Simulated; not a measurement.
# LiH: infrared lines

LiH (space group Fm3̄m, No. 225), a = 3.909 Å. The modes were computed with LDA from the forces in 5 × 5 × 5 supercells with displaced atoms, at the computed lattice constants. Each line is drawn with a width of 12 cm⁻¹, chosen for the plot; the lines are those of transverse modes, and the longitudinal ones of polar modes lie higher.

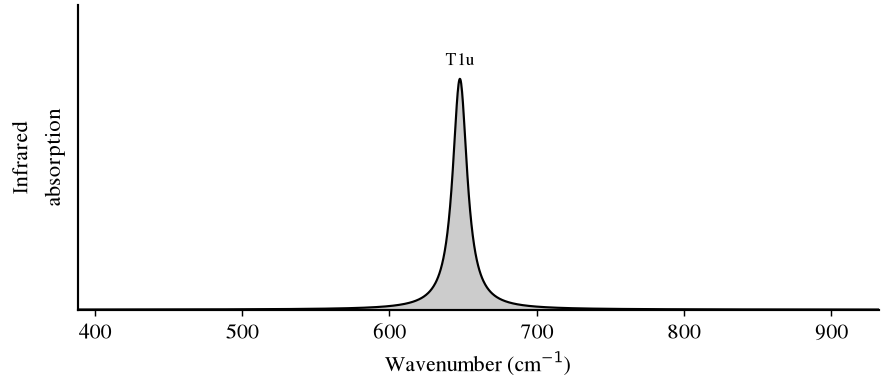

With two atoms in the primitive cell there are 3 optical modes. The two transverse ones lie at 647.9 cm⁻¹; the longitudinal one is lifted by its electric field.

The run (finite-displacement phonons and thermal conductivity, LDA, LiH, 2 atoms in the unit cell, k-mesh 10×10×10, cutoff 420 eV, supercell 5×5×5, third-order supercell 5×5×5, dense mesh 27×27×27) took 87 min on 16 threads of Arm Neoverse V2, shared host.
